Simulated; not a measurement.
# Meshes and cutoff for the phonons of Li2O (Fm-3m), part 2 of 3

Aim: how dense must the meshes and how high the cutoff be for the phonons of Li2O (Fm-3m)?

DFT PBE, scalar-relativistic, plane waves, PAW.

So far, highest frequency on the path or at a solved wavevector (cm⁻¹): step 3 (the dispersion) 714; step 4 (q mesh 2×2×2) 714; step 5 (k-mesh 9×9×9, q mesh 3×3×3) 711. The relaxed cell has a = 4.626 Å (conventional setting).

### 6. Another k mesh, k-mesh 2×2×2, q mesh 2×2×2

The k mesh is changed to 2×2×2 on a small fixed q mesh, to find the coarsest that serves.

input.yaml

```yaml
crystal:
  lattice:
    - [1.6354877186, 0.9442492746, 2.6711472054]
    - [-1.6354877186, 0.9442492746, 2.6711472054]
    - [0.0, -1.8884985492, 2.6711472055]
  atoms:
    - { symbol: Li, position: [0.250011705, 0.250011705, 0.250011705] }
    - { symbol: Li, position: [0.749988295, 0.749988295, 0.749988295] }
    - { symbol: O, position: [0.0, 0.0, 0.0] }
kpoints:
  mp_grid: { grid: [2, 2, 2] }
hamiltonian:
  xc: pbe
scf:
  occupations: { method: fixed }
output:
  eigenvalues: true
phonons:
  method: dfpt
  dielectric: true
  rigid_motions: translations
  qmesh: [2, 2, 2]
  temperatures: { t_max: 1000, t_step: 50 }
  qpath:
    path:
      - [[0.0, 0.0, 0.0], [0.5, 0.50005078, 5.078e-05], [0.62501269, 0.62507617, 0.25006348]]
      - [[0.75003809, 0.37511427, 0.37507618], [0.0, 0.0, 0.0], [0.50002539, 0.50007618, 0.50005078], [0.75002539, 0.50010157, 0.25007618], [0.5, 0.50005078, 5.078e-05]]
    npoints: 10
```

Command:

```console
> dft run input.yaml --threads 4 --pin off --max-ram 7168MiB --backend cpu --events-out ev --progress --plain --runs-dir out
```

Numbers of over 12 decimals in the logs are rounded to 6 here.

What it wrote:

```text
[...]
Crystal: 3 atoms, lattice volume = 24.750 Å³
Basis set: ecut = 420 eV, 531 PW (Γ), exchange–correlation on 48×48×48 points (8 copies of the dense FFT grid, shifted against one another)
Bands: 10, of which v1, the nominal top of the filled ones, is band 6 counted from 1 (5 counted from 0)
Symmetry: 12 space group operations
k-points: 6 of 8 (irreducible under 2 space group operations)
[...]
SCF iter   1: F=—  HF=-979.481002 eV  |F-HF|=—  |Δ(HF+E_count)|=         —  Δρ=1.47e-2  dr2=5.94e-2  ethr=1.77e-3  ⟨swp⟩=3.8  Hψ=310  notcnv=0  defer=8
[...]
SCF iter   7: F=-979.467629 eV  HF=-979.467629 eV  |F-HF|=2.10e-11  |Δ(HF+E_count)|=  7.61e-10  Δρ=2.14e-7  dr2=6.97e-12  ethr=1.00e-12  ⟨swp⟩=6.0  Hψ=283  notcnv=0
SCF 1 converged in 7 iterations: F = -979.467629 eV  dr2 = 6.97e-12
[...]
DFPT response loops at Γ: preconditioner auto → none (the input reference at scf.mixing.eps_inf says where Resta's filter doesn't serve); β = 0.50; Broyden in place of MSR1
── the response to a field inside a basis, on 6×6×6 k-points: an SCF that follows is theirs, and a resumed run solves both again ──
Bands: 7, of which v1, the nominal top of the filled ones, is band 6 counted from 1 (5 counted from 0)
k-points: 28 of 216
[...]
Eigensolver: Dense (28 Hₖ)
SCF iter   1: F=—  HF=-979.881325 eV  |F-HF|=—  |Δ(HF+E_count)|=         —  Δρ=1.54e-2  dr2=6.59e-2  ethr=1.00e-1
[...]
SCF iter   5: F=-979.867508 eV  HF=-979.867508 eV  |F-HF|=5.94e-8  |Δ(HF+E_count)|=   3.54e-6  Δρ=1.85e-5  dr2=3.46e-8  ethr=1.86e-8
SCF 1 converged in 5 iterations: F = -979.867508 eV  dr2 = 3.46e-8
[...]
WARN: field response: ε∞ stands inside a basis, on 6×6×6 points; the force constants stand on the 2×2×2 k-mesh, whose period is 8.84 times the interband length at k = (0.0000, 0.0000, 0.0000), direct gap 5.087 eV, under 14: take them and everything formed from them as unconverged, and compare with a denser kpoints.mp_grid
[...]
SCF converged after 7 iterations
Free energy (F): -979.467629 eV
[...]
Internal energy: -979.467629 eV  (E = F + TS)
E sigma→0 (E₀):  -979.467629 eV
Fermi energy:    3.206776 eV
[...]
--- Band table (eV; the first three rows and the last of 6) ---
[...]
--- Phonons (Γ-DFPT): 4 representative perturbations + reference, on 6 of 8 k-points (Σ response iterations 14) ---
  k mesh reduced under 2 symmetry operations, with k and −k counted as one. Each operation leaves every solved perturbation unchanged. A smaller set is not considered because the run solves the response to a homogeneous field
  ASR residual: 8.487e-5 → 0.000e0 eV/Å²; symmetrization residual: 2.211e-4 eV/Å²
  ASR residual per site (eV/Å²): 8.49e-5 8.49e-5 1.80e-5
  Γ frequencies (cm⁻¹): 0.00 0.00 0.00 347.36 347.85 347.85 522.61 522.73 522.73
  ε∞ (high-frequency dielectric tensor):
        2.915951     0.000000     0.000000
        0.000000     2.915951     0.000000
        0.000000     0.000000     2.916570
  ε⁰ (static dielectric tensor: ions relaxed, cell fixed):
       10.161491     0.000000    -0.000000
        0.000000    10.161491     0.000000
       -0.000000     0.000000    10.175768
  ε⁰ − ε∞ (ionic part):
        7.245540     0.000000    -0.000000
        0.000000     7.245540     0.000000
       -0.000000     0.000000     7.259198
  softest optical mode at Γ: 347.36 cm⁻¹; the repairs (sum rule, projections) moved no ω² at Γ by more than (9.02 cm⁻¹)²
  Born effective charges Z* (e; rows j = field, columns β = displacement):
    site 0:
         0.90518   -0.00000   -0.00000
         0.00000    0.90518   -0.00000
         0.00000   -0.00000    0.90477
    site 1:
         0.90518   -0.00000    0.00000
         0.00000    0.90518   -0.00000
         0.00000   -0.00000    0.90477
    site 2:
        -1.81037    0.00000    0.00000
         0.00000   -1.81037    0.00000
         0.00000    0.00000   -1.80953
  Z* charge neutrality: 1.596e-3 e pre-enforcement
  solved inside a basis spanned on kpoints, on 6×6×6 k-points, its susceptibility summed on 8×8×8: ε∞ is read to err by 6.6e-3, Z* by 3.1e-2 e (field_mesh: kpoints solves on kpoints); Z* is corrected for what the basis lacks
  optical modes at Γ without the LO–TO term, one row a degenerate level:
      ω (cm⁻¹)  modes    IR ((D/Å)²/amu)
        347.36      1            10.1643
        347.85      2            20.3474
        522.61      1             0.0000
        522.73      2             0.0000
  optical modes at Γ + LO–TO along q̂ = [1.0000, 0.0000, 0.0000]:
      ω (cm⁻¹)  modes    IR ((D/Å)²/amu)
        347.36      1            10.1643
        347.85      1            10.1737
        522.61      1             0.0000
        522.73      2             0.0000
        649.35      1            10.1737
  optical modes at Γ + LO–TO along q̂ = [0.0000, 1.0000, 0.0000]:
      ω (cm⁻¹)  modes    IR ((D/Å)²/amu)
        347.36      1            10.1643
        347.85      1            10.1737
        522.61      1             0.0000
        522.73      2             0.0000
        649.35      1            10.1737
  optical modes at Γ + LO–TO along q̂ = [0.0000, 0.0000, 1.0000]:
      ω (cm⁻¹)  modes    IR ((D/Å)²/amu)
        347.85      2            20.3474
        522.61      1             0.0000
        522.73      2             0.0000
        648.83      1            10.1643
--- Phonons (arbitrary-q DFPT): 4 irreducible q on the 2×2×2 mesh ---
[...]
interpolated dispersion: 63 rows × 9 modes
[...]
```

The job ended after 6.1 s (4 threads of Arm Neoverse V1, shared host; peak memory 0.39 GiB).

The run finished; it serves as a test, and its numbers are not taken as the result.

### 7. Another k mesh, k-mesh 4×4×4, q mesh 2×2×2

The k mesh is changed to 4×4×4 on a small fixed q mesh, to find the coarsest that serves.

Changes to input.yaml since step 6:

```diff
@@ -10,3 +10,3 @@
 kpoints:
-  mp_grid: { grid: [2, 2, 2] }
+  mp_grid: { grid: [4, 4, 4] }
 hamiltonian:
```

What it wrote:

```text
[...]
Crystal: 3 atoms, lattice volume = 24.750 Å³
Basis set: ecut = 420 eV, 531 PW (Γ), exchange–correlation on 48×48×48 points (8 copies of the dense FFT grid, shifted against one another)
Bands: 10, of which v1, the nominal top of the filled ones, is band 6 counted from 1 (5 counted from 0)
Symmetry: 12 space group operations
k-points: 24 of 64 (irreducible under 2 space group operations, time reversal used)
[...]
SCF iter   1: F=—  HF=-979.860114 eV  |F-HF|=—  |Δ(HF+E_count)|=         —  Δρ=5.39e-4  dr2=2.18e-5  ethr=1.77e-3  ⟨swp⟩=4.0  Hψ=1258  notcnv=0  defer=34
[...]
SCF iter   8: F=-979.860010 eV  HF=-979.860010 eV  |F-HF|=6.65e-11  |Δ(HF+E_count)|=  3.07e-10  Δρ=6.52e-7  dr2=8.65e-11  ethr=1.00e-12  ⟨swp⟩=4.6  Hψ=1114  notcnv=0
SCF 1 converged in 8 iterations: F = -979.860010 eV  dr2 = 8.65e-11
[...]
Bands: 7, of which v1, the nominal top of the filled ones, is band 6 counted from 1 (5 counted from 0)
k-points: 28 of 216
[...]
Eigensolver: Dense (28 Hₖ)
SCF iter   1: F=—  HF=-979.866089 eV  |F-HF|=—  |Δ(HF+E_count)|=         —  Δρ=5.91e-4  dr2=1.71e-5  ethr=1.00e-1
[...]
SCF iter   4: F=-979.866109 eV  HF=-979.866109 eV  |F-HF|=2.49e-8  |Δ(HF+E_count)|=   8.26e-7  Δρ=1.41e-5  dr2=1.06e-8  ethr=2.58e-8
SCF 1 converged in 4 iterations: F = -979.866109 eV  dr2 = 1.06e-8
[...]
SCF converged after 8 iterations
Free energy (F): -979.860010 eV
[...]
Internal energy: -979.860010 eV  (E = F + TS)
E sigma→0 (E₀):  -979.860010 eV
Fermi energy:    2.905500 eV
[...]
--- Band table (eV; the first three rows and the last of 24) ---
[...]
ASR residual: 7.651e-4 → 0.000e0 eV/Å²; symmetrization residual: 1.286e-4 eV/Å²
  ASR residual per site (eV/Å²): 7.85e-5 7.85e-5 7.65e-4
  Γ frequencies (cm⁻¹): 0.00 0.00 0.00 420.99 421.40 421.40 519.61 519.72 519.72
  ε∞ (high-frequency dielectric tensor):
        2.916287     0.000000    -0.000000
        0.000000     2.916287    -0.000000
        0.000000    -0.000000     2.916227
  ε⁰ (static dielectric tensor: ions relaxed, cell fixed):
        7.848659    -0.000000     0.000000
       -0.000000     7.848659     0.000000
        0.000000     0.000000     7.853478
  ε⁰ − ε∞ (ionic part):
        4.932372    -0.000000     0.000000
       -0.000000     4.932372     0.000000
        0.000000     0.000000     4.937251
[...]
Born effective charges Z* (e; rows j = field, columns β = displacement):
    site 0:
         0.90476   -0.00000    0.00000
         0.00000    0.90476   -0.00000
         0.00000   -0.00000    0.90433
    site 1:
         0.90476   -0.00000    0.00000
         0.00000    0.90476   -0.00000
         0.00000   -0.00000    0.90433
    site 2:
        -1.80951    0.00000    0.00000
         0.00000   -1.80951    0.00000
        -0.00000    0.00000   -1.80865
  Z* charge neutrality: 2.672e-3 e pre-enforcement
[...]
optical modes at Γ without the LO–TO term, one row a degenerate level:
      ω (cm⁻¹)  modes    IR ((D/Å)²/amu)
        420.99      1            10.1544
        421.40      2            20.3282
        519.61      1             0.0000
        519.72      2             0.0000
  optical modes at Γ + LO–TO along q̂ = [1.0000, 0.0000, 0.0000]:
      ω (cm⁻¹)  modes    IR ((D/Å)²/amu)
        420.99      1            10.1544
        421.40      1            10.1641
        519.61      1             0.0000
        519.72      2             0.0000
        691.32      1            10.1641
  optical modes at Γ + LO–TO along q̂ = [0.0000, 1.0000, 0.0000]:
      ω (cm⁻¹)  modes    IR ((D/Å)²/amu)
        420.99      1            10.1544
        421.40      1            10.1641
        519.61      1             0.0000
        519.72      2             0.0000
        691.32      1            10.1641
  optical modes at Γ + LO–TO along q̂ = [0.0000, 0.0000, 1.0000]:
      ω (cm⁻¹)  modes    IR ((D/Å)²/amu)
        421.40      2            20.3282
        519.61      1             0.0000
        519.72      2             0.0000
        690.87      1            10.1544
--- Phonons (arbitrary-q DFPT): 4 irreducible q on the 2×2×2 mesh ---
[...]
interpolated dispersion: 63 rows × 9 modes
[...]
```

It took 6.3 s on 4 threads; peak memory 0.36 GiB.

The run finished; it serves as a test, and its numbers are not taken as the result.

### 8. Another k mesh, k-mesh 6×6×6, q mesh 2×2×2

The k mesh is changed to 6×6×6 on a small fixed q mesh, to find the coarsest that serves.

Changes to input.yaml since step 7:

```diff
@@ -10,3 +10,3 @@
 kpoints:
-  mp_grid: { grid: [4, 4, 4] }
+  mp_grid: { grid: [6, 6, 6] }
 hamiltonian:
```

What it wrote:

```text
[...]
Crystal: 3 atoms, lattice volume = 24.750 Å³
Basis set: ecut = 420 eV, 531 PW (Γ), exchange–correlation on 48×48×48 points (8 copies of the dense FFT grid, shifted against one another)
Bands: 10, of which v1, the nominal top of the filled ones, is band 6 counted from 1 (5 counted from 0)
Symmetry: 12 space group operations
k-points: 68 of 216 (irreducible under 2 space group operations, time reversal used)
[...]
ω (cm⁻¹)  modes    IR ((D/Å)²/amu)
[...]
optical modes at Γ + LO–TO along q̂ = [0.0000, 0.0000, 1.0000]:
      ω (cm⁻¹)  modes    IR ((D/Å)²/amu)
        422.32      2            20.3280
        519.36      1             0.0000
        519.47      2             0.0000
        691.41      1            10.1537
--- Phonons (arbitrary-q DFPT): 4 irreducible q on the 2×2×2 mesh ---
[...]
interpolated dispersion: 63 rows × 9 modes
[...]
[key lines of the parts left out:]
SCF converged after 8 iterations
Free energy (F): -979.862707 eV
Fermi energy:    2.901309 eV
```

Wall time 11 s (4 threads); peak memory 0.42 GiB; 39 s of CPU time.

A gap read on the k-mesh alone can miss the band edges.

The highest optical mode at the zone centre (no LO-TO term) is 519.5 cm⁻¹, +0.0 cm⁻¹ against the base run.

### 9. Another k mesh, q mesh 2×2×2

The k mesh is changed to 8×8×8 on a small fixed q mesh, to find the coarsest that serves.

Changes to input.yaml since step 8:

```diff
@@ -10,3 +10,3 @@
 kpoints:
-  mp_grid: { grid: [6, 6, 6] }
+  mp_grid: { grid: [8, 8, 8] }
 hamiltonian:
```

What it wrote:

```text
[...]
Crystal: 3 atoms, lattice volume = 24.750 Å³
Basis set: ecut = 420 eV, 531 PW (Γ), exchange–correlation on 48×48×48 points (8 copies of the dense FFT grid, shifted against one another)
Bands: 10, of which v1, the nominal top of the filled ones, is band 6 counted from 1 (5 counted from 0)
Symmetry: 12 space group operations
[...]
ω (cm⁻¹)  modes    IR ((D/Å)²/amu)
[...]
optical modes at Γ + LO–TO along q̂ = [0.0000, 0.0000, 1.0000]:
      ω (cm⁻¹)  modes    IR ((D/Å)²/amu)
        422.33      2            20.3494
        519.34      1             0.0000
        519.45      2             0.0000
        691.89      1            10.1756
--- Phonons (arbitrary-q DFPT): 4 irreducible q on the 2×2×2 mesh ---
[...]
interpolated dispersion: 63 rows × 9 modes
[...]
[key lines of the parts left out:]
SCF converged after 8 iterations
Free energy (F): -979.862748 eV
Fermi energy:    2.901213 eV
```

Wall time 18 s (4 threads); peak memory 0.5 GiB.

Frequencies (cm⁻¹) solved at each irreducible wavevector; negative means imaginary. Frequencies by wavevector, by row:

| q in reciprocal lattice units | star | mode 1 | mode 2 | mode 3 | mode 4 | mode 5 | mode 6 | mode 7 | mode 8 | mode 9 |
| --- | --- | --- | --- | --- | --- | --- | --- | --- | --- | --- |
| 0 0 0 | 1 | 0 | 0 | 0 | 421.9 | 422.3 | 422.3 | 519.3 | 519.5 | 519.5 |
| 0 0 -0.5 | 3 | 275 | 275.1 | 394.3 | 440.1 | 440.1 | 452.7 | 453 | 554.7 | 557.4 |
| 0 -0.5 -0.5 | 3 | 215.1 | 260.3 | 260.6 | 356.4 | 356.6 | 460.1 | 573.4 | 573.5 | 714.4 |
| -0.5 -0.5 -0.5 | 1 | 275 | 275 | 393.9 | 440.2 | 440.2 | 453 | 453 | 554.7 | 557.2 |

The highest optical mode at the zone centre (no LO-TO term) is 519.5 cm⁻¹, +0.0 cm⁻¹ against the base run.

### 10. Another k mesh, k-mesh 12×12×12, q mesh 2×2×2

The k mesh is changed to 12×12×12 on a small fixed q mesh, to find the coarsest that serves.

Changes to input.yaml since step 9:

```diff
@@ -10,3 +10,3 @@
 kpoints:
-  mp_grid: { grid: [8, 8, 8] }
+  mp_grid: { grid: [12, 12, 12] }
 hamiltonian:
```

What it wrote:

```text
[...]
Crystal: 3 atoms, lattice volume = 24.750 Å³
Basis set: ecut = 420 eV, 531 PW (Γ), exchange–correlation on 48×48×48 points (8 copies of the dense FFT grid, shifted against one another)
Bands: 10, of which v1, the nominal top of the filled ones, is band 6 counted from 1 (5 counted from 0)
Symmetry: 12 space group operations
[...]
ω (cm⁻¹)  modes    IR ((D/Å)²/amu)
[...]
optical modes at Γ + LO–TO along q̂ = [0.0000, 0.0000, 1.0000]:
      ω (cm⁻¹)  modes    IR ((D/Å)²/amu)
        422.32      2            20.3493
        519.34      1             0.0000
        519.45      2             0.0000
        691.87      1            10.1755
--- Phonons (arbitrary-q DFPT): 4 irreducible q on the 2×2×2 mesh ---
[...]
interpolated dispersion: 63 rows × 9 modes
[...]
[key lines of the parts left out:]
SCF converged after 8 iterations
Free energy (F): -979.862801 eV
Fermi energy:    2.901220 eV
```

Wall time 52 s (4 threads); peak memory 0.93 GiB.

The highest optical mode at the zone centre (no LO-TO term) is 519.5 cm⁻¹, +0.0 cm⁻¹ against the base run.

### 11. The series together

Times are for 4 threads of Arm Neoverse V1, shared host. Results by setting:

| no. | k-mesh | lowest mode on the q mesh (acoustic modes at Γ apart) (cm⁻¹) | highest frequency on the path or at a solved wavevector (cm⁻¹) | time | memory (GiB) |
| --- | --- | --- | --- | --- | --- |
| 1 | 6×6×6 | 215.1 | 714.4 | 11 s | 0.42 |
| 2 | 8×8×8 | 215.1 | 714.4 | 18 s | 0.50 |
| 3 | 12×12×12 | 215.1 | 714.4 | 52 s | 0.93 |

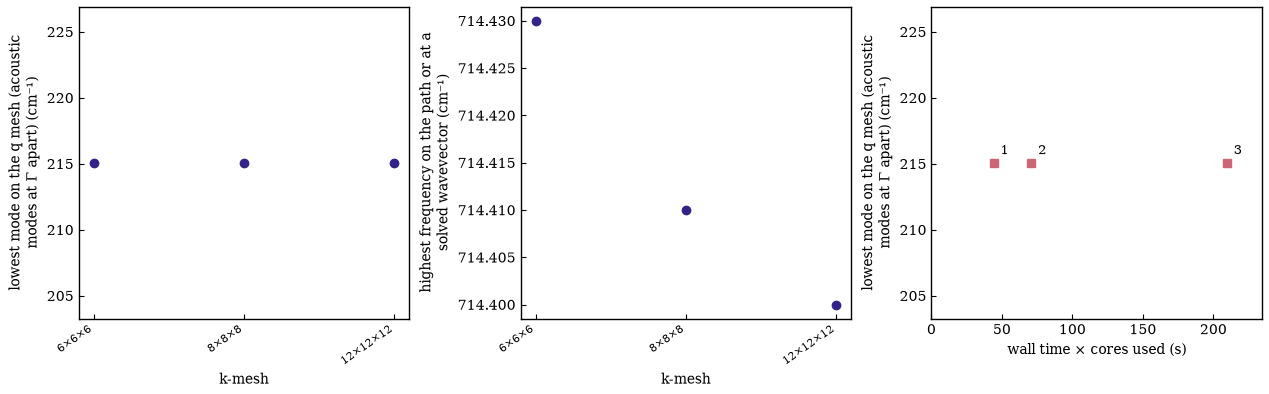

The series as plots; the last panel sets the first result against cost, with the runs numbered as in the table.

The phonon density of states has structure finer than the step of the table below, so its rows give means over 25 cm⁻¹, whole bins alone (the curve runs from 5 to 715 cm⁻¹). Peaks (cm⁻¹: height): 6×6×6 235.0: 0.0210, 265.0: 0.0224, 375.0: 0.0398, 435.0: 0.0317, 575.0: 0.0176; 8×8×8 = 12×12×12 235.0: 0.0210, 265.0: 0.0224, 375.0: 0.0398, 435.0: 0.0317, 575.0: 0.0176.

The runs together. Table of phonon density of states by wavenumber; means over each step; values in 1/cm⁻¹/cell:

```
wavenumber (cm⁻¹)    6×6×6  8×8×8 = 12×12×12
               25   4.7e-5            4.7e-5
               50   2.1e-4            2.1e-4
               75   5.0e-4            5.0e-4
              100   9.4e-4            9.4e-4
              125  0.00155           0.00155
              150  0.00240           0.00240
              175  0.00364           0.00364
              200  0.00630           0.00630
              225   0.0169            0.0169
              250   0.0179            0.0179
              275   0.0209            0.0208
              300   0.0171            0.0171
              325   0.0149            0.0149
              350   0.0213            0.0213
              375   0.0338            0.0338
              400   0.0293            0.0293
              425   0.0251            0.0251
              450   0.0216            0.0216
              475   0.0146            0.0146
              500   0.0134            0.0134
              525   0.0153            0.0153
              550   0.0155            0.0155
              575   0.0164            0.0164
              600   0.0126            0.0126
              625   0.0112            0.0112
              650   0.0113            0.0113
              675   0.0103            0.0103
              700  0.00479           0.00482
```

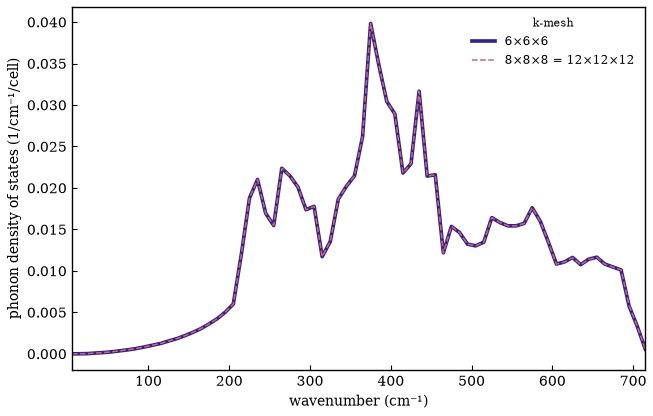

Phonon density of states against wavenumber.

The runs together, line C_V. The C_V, 6×6×6 = 8×8×8 = 12×12×12 by temperature:

```
temperature (K)  C_V, 6×6×6 = 8×8×8 = 12×12×12 (J/mol-atom/K)
              0                                             0
             50                                          0.44
            100                                          3.84
            150                                          8.62
            200                                          12.7
            250                                          15.7
            300                                          17.9
            350                                          19.4
            400                                          20.5
            450                                          21.3
            500                                          21.9
            550                                          22.4
            600                                          22.8
            650                                          23.1
            700                                          23.3
            750                                          23.5
            800                                          23.7
            850                                          23.8
            900                                          23.9
            950                                          24.0
           1000                                          24.1
```

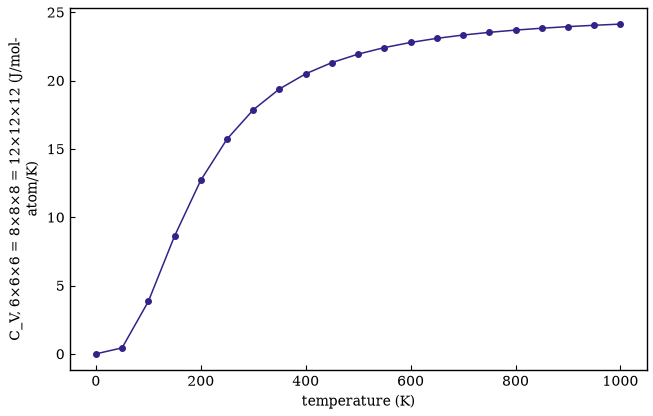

C_V, 6×6×6 = 8×8×8 = 12×12×12, plotted against temperature.

(Part 2 of 3 ends here.)

[Logs are printed without paths, hosts, clocks, repeated set-up lines and the standing remarks that a program may print on its own settings, such as how far it seeks lower states.]

[Hosts, paths, dates, database ids (printed as entryN), source tags and the programs' standing remarks are cut or masked in the printed files.]
